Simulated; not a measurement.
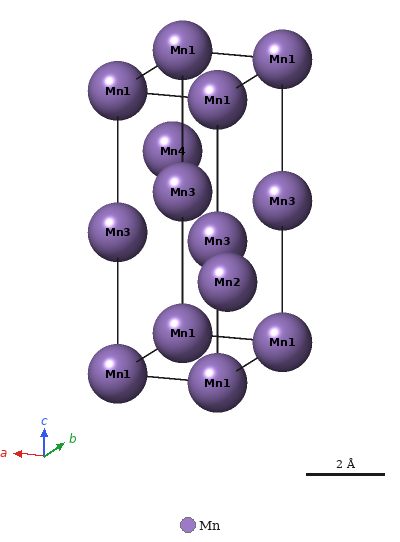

Fig. 1: The starting structure (spheres-only view of the cell of the calculation, seen at an oblique angle; atoms are numbered from 1 in the order of the input). An atom can appear more than once, as a periodic image.

# Mn: geometry relaxation (part 1 of 2)

- system: Mn (P6₃/mmc, 4 atoms in the cell)
- method: DFT PBEsol, scalar-relativistic, plane waves, PAW, no spin polarisation

The structure was made by swapping elements on the sites of another compound; it need not be a known phase. It belongs to a series of runs on one base structure; here: Cu -> Mn on all its sites, cell and atoms relaxed. Figures and captions count atoms from 1; the log counts them from 0 in places.

## Input
```yaml
crystal:
  lattice:
    - [2.6092828347, 0.0, 0.0]
    - [-1.3046414174, 2.2597052205, 0.0]
    - [0.0, 0.0, 8.5277094759]
  atoms:
    - { symbol: Mn, position: [0.0, 0.0, 0.0] }
    - { symbol: Mn, position: [0.3333333333, 0.6666666667, 0.25] }
    - { symbol: Mn, position: [0.0, 0.0, 0.5] }
    - { symbol: Mn, position: [0.6666666667, 0.3333333333, 0.75] }
basis:
  ecutwfc: 420
kpoints:
  mp_grid: { grid: [12, 12, 4] }
hamiltonian:
  xc: pbesol
scf:
  occupations: { method: gaussian, width: 0.1 }
output:
  forces: true
  stress: true
  eigenvalues: true
relax:
  adjacent_minimum: "off"
  f_tol: 0.05
  max_steps: 60
  cell: { stress_tol: 0.5 }
```

Run as:
```bash
dft run input.yaml --threads 1 --pin off --max-ram 2560MiB --backend cpu --events-out ev --progress --plain --runs-dir out
```

## Output
```
Engine: dft, x86_64-unknown-linux-gnu
Pseudopotentials: kind: paw
Pseudopotential: Mn, paw, valence charge 15, recommended cutoff 420 eV (normal), Mn.paw
Functional definition: PBEsol
  exchange = pbesol_x
  correlation = pbesol_c
Crystal: 4 atoms, lattice volume = 50.281 Å³
Basis set: ecut = 420 eV, 1019 PW (Γ), exchange–correlation on 36×36×120 points (8 copies of the dense FFT grid, shifted against one another)
Bands: 36, of which v1, the nominal top of the filled ones, is band 30 counted from 1 (29 counted from 0)
Symmetry: 24 space group operations
Space group: P63/mmc (ITA 194), of the structure as read, at distance tolerance 3.7e-5 Å
k-points: 57 of 576
Non-local potential: Mn, projectors of the file, l = 0: 3, l = 1: 2, l = 2: 3, l = 3: 1
PAW form: soft (Blöchl's): semilocal exchange-correlation on the pseudo side does not see the compensation charge
PAW frozen core: Mn, regenerated for the run's functional, and the local potential with it (the file was generated under x = pbe(κ = 0.804, μ = 0.2195149727645171), c = pbe(β = 0.06672455060314922))
PAW one-centre angular grid: Mn, 590 points (default); XC on 64 Gauss nodes
Initial density: superposition of atomic densities (neutral atoms: chi_scale 0, normalization atom), corrected by the library's trained network
Initial wavefunctions: pseudopotential atomic-orbital guess
Functional: x = pbesol(κ = 0.804, μ = 0.12345679012345678), c = pbesol(β = 0.046)
SCF iter   1: F=—  HF=-15473.777353 eV  |F-HF|=—  |Δ(HF+E_count)|=         —  Δρ=1.92e-2  dr2=1.35e-1  ethr=1.77e-3  ⟨swp⟩=3.1  Hψ=5857  notcnv=0
preconditioner: auto → Kerker (q_TF=auto, 2.810 Å⁻¹)  [metal: Δε(μ)=0.055 eV  Ē_g=2.824 eV  σ=0.100 eV  W_gap=0.28  n_scr=12 (ndim 8)  ℏωp=27.7 eV  f_vac=0.000  D(μ)=5.80/eV (n_scr^D=66)]
SCF iter   2: F=—  HF=-15473.759199 eV  |F-HF|=—  |Δ(HF+E_count)|=   1.82e-2  Δρ=3.94e-3  dr2=4.77e-3  ethr=2.25e-4  ⟨swp⟩=2.2  Hψ=3556  notcnv=0  defer=40
SCF iter   3: F=—  HF=-15473.758706 eV  |F-HF|=—  |Δ(HF+E_count)|=   4.93e-4  Δρ=1.69e-3  dr2=5.86e-4  ethr=7.94e-6  ⟨swp⟩=1.9  Hψ=2734  notcnv=0  defer=40
SCF iter   4: F=—  HF=-15473.758691 eV  |F-HF|=—  |Δ(HF+E_count)|=   1.48e-5  Δρ=4.68e-4  dr2=7.19e-5  ethr=9.77e-7  ⟨swp⟩=2.0  Hψ=3151  notcnv=0  defer=40
SCF iter   5: F=—  HF=-15473.758718 eV  |F-HF|=—  |Δ(HF+E_count)|=   2.69e-5  Δρ=2.07e-4  dr2=2.45e-5  ethr=1.20e-7  ⟨swp⟩=2.3  Hψ=2910  notcnv=0  defer=40
SCF iter   6: F=—  HF=-15473.758715 eV  |F-HF|=—  |Δ(HF+E_count)|=   2.68e-6  Δρ=6.19e-5  dr2=1.20e-6  ethr=4.08e-8  ⟨swp⟩=2.0  Hψ=2721  notcnv=0  defer=40
SCF iter   7: F=—  HF=-15473.758716 eV  |F-HF|=—  |Δ(HF+E_count)|=   3.77e-8  Δρ=2.04e-5  dr2=1.03e-7  ethr=1.99e-9  ⟨swp⟩=2.7  Hψ=3295  notcnv=0  defer=40
SCF iter   8: F=-15473.758715 eV  HF=-15473.758715 eV  |F-HF|=5.35e-9  |Δ(HF+E_count)|=   2.89e-8  Δρ=4.33e-6  dr2=7.46e-9  ethr=1.67e-10  ⟨swp⟩=6.4  Hψ=7954  notcnv=0
SCF 1 converged in 8 iterations: F = -15473.758715 eV  dr2 = 7.46e-9
  greatest PAW one-centre occupation: 1.000 electrons in one spin orbital (limit 2), on the Mn atom at site 3 (counted from 0), in its partial waves of l = 0
relax step   1: F+E_penalty+E_count = -15473.75871547 eV  Δ(F+E_penalty+E_count) = +0.000e0 eV  max|allowed force component| = 6.939e-18 eV/Å  Δτ_max = 0.0000 Å  P = -39.507 GPa  Ω = 50.281 Å³  (8 SCF iters, dr2 threshold 1.00e-7 eV, accepted)
Crystal: 4 atoms, lattice volume = 43.679 Å³
Basis set: ecut = 420 eV, 837 PW (Γ), exchange–correlation on 36×36×120 points (8 copies of the dense FFT grid, shifted against one another)
Initial density: handed on by an earlier stage of this run
Initial wavefunctions: those handed on with the density
iter 1 solved again at ethr=5.33e-4 eV; its pass at ethr=3.10e-3 eV (dr2=3.20e-1 eV) is discarded
SCF iter   1: F=—  HF=-15475.044878 eV  |F-HF|=—  |Δ(HF+E_count)|=         —  Δρ=3.18e-2  dr2=3.21e-1  ethr=5.33e-4  ⟨swp⟩=1.0  Hψ=10651  notcnv=0
preconditioner: auto → none  [metal: Δε(μ)=0.018 eV  Ē_g=3.407 eV  σ=0.100 eV  W_gap=0.10  n_scr=6 (ndim 8)  ℏωp=29.7 eV  f_vac=0.000  D(μ)=4.85/eV (n_scr^D=64)]
SCF iter   2: F=—  HF=-15474.982946 eV  |F-HF|=—  |Δ(HF+E_count)|=   6.19e-2  Δρ=1.44e-2  dr2=5.00e-2  ethr=5.33e-4  ⟨swp⟩=3.2  Hψ=4137  notcnv=0
SCF iter   3: F=—  HF=-15474.967917 eV  |F-HF|=—  |Δ(HF+E_count)|=   1.50e-2  Δρ=1.90e-3  dr2=6.73e-4  ethr=8.33e-5  ⟨swp⟩=2.6  Hψ=3945  notcnv=0  defer=11
SCF iter   4: F=—  HF=-15474.968079 eV  |F-HF|=—  |Δ(HF+E_count)|=   1.62e-4  Δρ=6.63e-4  dr2=1.02e-4  ethr=1.12e-6  ⟨swp⟩=2.0  Hψ=4088  notcnv=0  defer=13
SCF iter   5: F=—  HF=-15474.968156 eV  |F-HF|=—  |Δ(HF+E_count)|=   7.70e-5  Δρ=4.47e-4  dr2=4.98e-5  ethr=1.70e-7  ⟨swp⟩=2.1  Hψ=3153  notcnv=0  defer=13
SCF iter   6: F=—  HF=-15474.968144 eV  |F-HF|=—  |Δ(HF+E_count)|=   1.18e-5  Δρ=3.73e-5  dr2=8.63e-7  ethr=8.31e-8  ⟨swp⟩=2.0  Hψ=2829  notcnv=0  defer=13
SCF iter   7: F=-15474.968143 eV  HF=-15474.968144 eV  |F-HF|=1.17e-7  |Δ(HF+E_count)|=   1.45e-7  Δρ=1.43e-5  dr2=1.21e-7  ethr=6.67e-10  ⟨swp⟩=6.4  Hψ=8835  notcnv=0
SCF 2 converged in 7 iterations: F = -15474.968143 eV  dr2 = 1.21e-7
relax step   2: F+E_penalty+E_count = -15474.96814346 eV  Δ(F+E_penalty+E_count) = -1.209e0 eV  max|allowed force component| = 1.142e-17 eV/Å  Δτ_max = 0.0000 Å  P = -15.472 GPa  Ω = 43.679 Å³  energy of the carried Pulay correction = +1.242e-3 eV  (7 SCF iters, dr2 threshold 4.00e-7 eV, accepted)
Crystal: 4 atoms, lattice volume = 40.271 Å³
Basis set: ecut = 420 eV, 753 PW (Γ), exchange–correlation on 36×36×120 points (8 copies of the dense FFT grid, shifted against one another)
iter 1 solved again at ethr=1.29e-4 eV; its pass at ethr=3.10e-3 eV (dr2=7.72e-2 eV) is discarded
SCF iter   1: F=—  HF=-15475.086751 eV  |F-HF|=—  |Δ(HF+E_count)|=         —  Δρ=1.65e-2  dr2=7.83e-2  ethr=1.29e-4  ⟨swp⟩=1.5  Hψ=10308  notcnv=0
preconditioner: auto → none  [metal: Δε(μ)=0.024 eV  Ē_g=3.697 eV  σ=0.100 eV  W_gap=0.13  n_scr=6 (ndim 8)  ℏωp=31.0 eV  f_vac=0.000  D(μ)=4.69/eV (n_scr^D=64)]
SCF iter   2: F=—  HF=-15475.069716 eV  |F-HF|=—  |Δ(HF+E_count)|=   1.70e-2  Δρ=6.43e-3  dr2=8.11e-3  ethr=1.29e-4  ⟨swp⟩=2.9  Hψ=4038  notcnv=0
SCF iter   3: F=—  HF=-15475.067200 eV  |F-HF|=—  |Δ(HF+E_count)|=   2.52e-3  Δρ=1.17e-3  dr2=1.96e-4  ethr=1.35e-5  ⟨swp⟩=2.9  Hψ=4059  notcnv=0
SCF iter   4: F=—  HF=-15475.067466 eV  |F-HF|=—  |Δ(HF+E_count)|=   2.66e-4  Δρ=5.10e-4  dr2=5.55e-5  ethr=3.27e-7  ⟨swp⟩=2.0  Hψ=3839  notcnv=0
SCF iter   5: F=—  HF=-15475.067505 eV  |F-HF|=—  |Δ(HF+E_count)|=   3.87e-5  Δρ=2.79e-4  dr2=1.82e-5  ethr=9.25e-8  ⟨swp⟩=2.0  Hψ=2858  notcnv=0
SCF iter   6: F=-15475.067501 eV  HF=-15475.067501 eV  |F-HF|=2.45e-8  |Δ(HF+E_count)|=   4.10e-6  Δρ=1.39e-5  dr2=3.44e-8  ethr=6.67e-10  ⟨swp⟩=5.7  Hψ=10638  notcnv=0
SCF 3 converged in 6 iterations: F = -15475.067501 eV  dr2 = 3.44e-8
relax step   3: F+E_penalty+E_count = -15475.06750051 eV  Δ(F+E_penalty+E_count) = -9.936e-2 eV  max|allowed force component| = 3.354e-17 eV/Å  Δτ_max = 0.0000 Å  P = +8.070 GPa  Ω = 40.271 Å³  energy of the carried Pulay correction = +1.955e-3 eV  (6 SCF iters, dr2 threshold 4.00e-7 eV, accepted)
Crystal: 4 atoms, lattice volume = 41.325 Å³
Basis set: ecut = 420 eV, 765 PW (Γ), exchange–correlation on 36×36×120 points (8 copies of the dense FFT grid, shifted against one another)
iter 1 solved again at ethr=1.37e-5 eV; its pass at ethr=3.10e-3 eV (dr2=8.21e-3 eV) is discarded
SCF iter   1: F=—  HF=-15475.094118 eV  |F-HF|=—  |Δ(HF+E_count)|=         —  Δρ=5.23e-3  dr2=8.30e-3  ethr=1.37e-5  ⟨swp⟩=1.9  Hψ=9454  notcnv=0
preconditioner: auto → none  [metal: Δε(μ)=0.012 eV  Ē_g=3.518 eV  σ=0.100 eV  W_gap=0.07  n_scr=6 (ndim 8)  ℏωp=30.6 eV  f_vac=0.000  D(μ)=4.93/eV (n_scr^D=64)]
SCF iter   2: F=—  HF=-15475.092377 eV  |F-HF|=—  |Δ(HF+E_count)|=   1.74e-3  Δρ=2.18e-3  dr2=9.70e-4  ethr=1.37e-5  ⟨swp⟩=2.9  Hψ=3986  notcnv=0
SCF iter   3: F=—  HF=-15475.092089 eV  |F-HF|=—  |Δ(HF+E_count)|=   2.88e-4  Δρ=3.85e-4  dr2=2.12e-5  ethr=1.62e-6  ⟨swp⟩=2.9  Hψ=3849  notcnv=0
SCF iter   4: F=—  HF=-15475.092114 eV  |F-HF|=—  |Δ(HF+E_count)|=   2.48e-5  Δρ=1.73e-4  dr2=6.82e-6  ethr=3.53e-8  ⟨swp⟩=2.0  Hψ=3806  notcnv=0
SCF iter   5: F=—  HF=-15475.092118 eV  |F-HF|=—  |Δ(HF+E_count)|=   4.23e-6  Δρ=1.05e-4  dr2=2.71e-6  ethr=1.14e-8  ⟨swp⟩=2.0  Hψ=2860  notcnv=0
SCF iter   6: F=-15475.092118 eV  HF=-15475.092118 eV  |F-HF|=1.82e-11  |Δ(HF+E_count)|=   5.67e-7  Δρ=1.93e-6  dr2=8.56e-10  ethr=6.67e-10  ⟨swp⟩=4.3  Hψ=8883  notcnv=0
SCF 4 converged in 6 iterations: F = -15475.092118 eV  dr2 = 8.56e-10
relax step   4: F+E_penalty+E_count = -15475.09211756 eV  Δ(F+E_penalty+E_count) = -2.462e-2 eV  max|allowed force component| = 1.952e-17 eV/Å  Δτ_max = 0.0000 Å  P = -0.355 GPa  Ω = 41.325 Å³  energy of the carried Pulay correction = +1.729e-3 eV  (6 SCF iters, dr2 threshold 4.00e-7 eV, accepted)
Crystal: 4 atoms, lattice volume = 41.279 Å³
iter 1 solved again at ethr=3.78e-8 eV; its pass at ethr=3.10e-3 eV (dr2=2.27e-5 eV) is discarded
SCF iter   1: F=—  HF=-15475.092237 eV  |F-HF|=—  |Δ(HF+E_count)|=         —  Δρ=2.95e-4  dr2=2.42e-5  ethr=3.78e-8  ⟨swp⟩=2.4  Hψ=9026  notcnv=0
preconditioner: auto → none  [metal: Δε(μ)=0.017 eV  Ē_g=3.540 eV  σ=0.100 eV  W_gap=0.10  n_scr=6 (ndim 8)  ℏωp=30.6 eV  f_vac=0.000  D(μ)=4.89/eV (n_scr^D=64)]
SCF iter   2: F=—  HF=-15475.092226 eV  |F-HF|=—  |Δ(HF+E_count)|=   1.11e-5  Δρ=1.15e-4  dr2=2.53e-6  ethr=3.78e-8  ⟨swp⟩=2.5  Hψ=3360  notcnv=0
iter 3 did not close the SCF: its close was put off for the readings that it lacked (scf_convergence_deferred on its scf_iter line)
SCF iter   3: F=-15475.092225 eV  HF=-15475.092225 eV  |F-HF|=4.69e-8  |Δ(HF+E_count)|=   7.23e-7  Δρ=3.67e-5  dr2=2.03e-7  ethr=4.22e-9  ⟨swp⟩=2.6  Hψ=3534  notcnv=0
iter 4 did not close the SCF: its close was put off for the readings that it lacked (scf_convergence_deferred on its scf_iter line)
SCF iter   4: F=-15475.092225 eV  HF=-15475.092225 eV  |F-HF|=4.01e-9  |Δ(HF+E_count)|=   6.06e-9  Δρ=9.73e-6  dr2=1.60e-8  ethr=3.38e-10  ⟨swp⟩=2.0  Hψ=3285  notcnv=0
iter 5 did not close the SCF: its close was put off for the readings that it lacked (scf_convergence_deferred on its scf_iter line)
SCF iter   5: F=-15475.092225 eV  HF=-15475.092225 eV  |F-HF|=7.64e-10  |Δ(HF+E_count)|=   8.79e-9  Δρ=3.32e-6  dr2=2.75e-9  ethr=2.66e-11  ⟨swp⟩=2.0  Hψ=3185  notcnv=0
SCF iter   6: F=-15475.092225 eV  HF=-15475.092225 eV  |F-HF|=2.78e-10  |Δ(HF+E_count)|=  2.29e-10  Δρ=1.11e-6  dr2=2.89e-10  ethr=4.58e-12  ⟨swp⟩=2.0  Hψ=5660  notcnv=0
SCF 5 converged in 6 iterations: F = -15475.092225 eV  dr2 = 2.89e-10
relax step   5: F+E_penalty+E_count = -15475.09222496 eV  Δ(F+E_penalty+E_count) = -1.074e-4 eV  max|allowed force component| = 1.662e-17 eV/Å  Δτ_max = 0.0000 Å  P = -0.009 GPa  Ω = 41.279 Å³  energy of the carried Pulay correction = +1.739e-3 eV  (6 SCF iters, dr2 threshold 4.00e-7 eV, accepted)
Basis set: ecut = 420 eV, 765 PW (Γ), exchange–correlation on 36×36×108 points (8 copies of the dense FFT grid, shifted against one another)
Initial wavefunctions: pseudopotential atomic-orbital guess (no wavefunctions were taken with the density)
iter 1 solved again at ethr=1.92e-8 eV; its pass at ethr=3.10e-3 eV (dr2=1.15e-5 eV) is discarded
SCF iter   1: F=—  HF=-15475.090483 eV  |F-HF|=—  |Δ(HF+E_count)|=         —  Δρ=1.71e-4  dr2=1.93e-6  ethr=1.92e-8  ⟨swp⟩=3.6  Hψ=12507  notcnv=0
preconditioner: auto → none  [metal: Δε(μ)=0.017 eV  Ē_g=3.539 eV  σ=0.100 eV  W_gap=0.10  n_scr=6 (ndim 8)  ℏωp=30.6 eV  f_vac=0.000  D(μ)=4.89/eV (n_scr^D=64)]
SCF iter   2: F=—  HF=-15475.090477 eV  |F-HF|=—  |Δ(HF+E_count)|=   6.38e-6  Δρ=1.13e-4  dr2=1.98e-6  ethr=3.22e-9  ⟨swp⟩=2.0  Hψ=3664  notcnv=0
SCF iter   3: F=—  HF=-15475.090478 eV  |F-HF|=—  |Δ(HF+E_count)|=   6.53e-7  Δρ=9.41e-5  dr2=2.33e-6  ethr=3.22e-9  ⟨swp⟩=2.2  Hψ=3141  notcnv=0
SCF iter   4: F=—  HF=-15475.090477 eV  |F-HF|=—  |Δ(HF+E_count)|=   6.48e-7  Δρ=7.42e-6  dr2=5.21e-9  ethr=3.22e-9  ⟨swp⟩=2.8  Hψ=3713  notcnv=0
iter 5 did not close the SCF: its close was put off for the readings that it lacked (scf_convergence_deferred on its scf_iter line)
SCF iter   5: F=-15475.090477 eV  HF=-15475.090477 eV  |F-HF|=5.09e-11  |Δ(HF+E_count)|=   5.36e-9  Δρ=7.20e-7  dr2=8.20e-11  ethr=8.68e-12  ⟨swp⟩=2.0  Hψ=3423  notcnv=0
SCF iter   6: F=-15475.090477 eV  HF=-15475.090477 eV  |F-HF|=1.82e-12  |Δ(HF+E_count)|=  9.09e-12  Δρ=2.04e-7  dr2=8.09e-12  ethr=1.00e-12  ⟨swp⟩=2.3  Hψ=6187  notcnv=0
SCF 6 converged in 6 iterations: F = -15475.090477 eV  dr2 = 8.09e-12
relax step   6: F+E_penalty+E_count = -15475.09047700 eV  Δ(F+E_penalty+E_count) = +1.748e-3 eV  max|allowed force component| = 2.486e-17 eV/Å  Δτ_max = 0.0000 Å  P = +0.000 GPa  Ω = 41.279 Å³  stress off target by 1.20e-1 GPa  SCF on the basis re-selected at this cell (its energy is not comparable with the rows above)  (6 SCF iters)
```

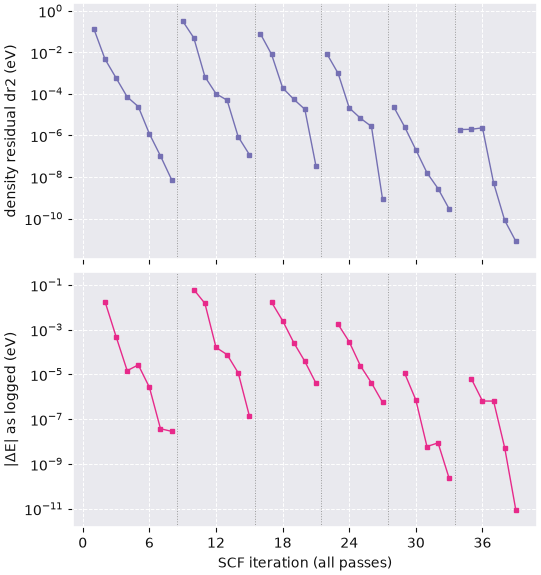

Fig. 2: Convergence of the self-consistent field: density residual dr2 and size of the energy change against the SCF iteration. The dotted lines part the SCF passes of the relaxation: geometry steps, rejected trials and re-solves on a re-selected basis. The 6 passes take 6 to 8 iterations each, 39 in all.

Timing: the PBEsol cell relaxation behind this (4 atoms in its input) took 42 s on one thread of Intel Xeon Platinum 8259CL (Skylake/Cascade Lake), with a peak memory of 0.44 GiB. The host was shared, so the time is rough. The program was a development build.
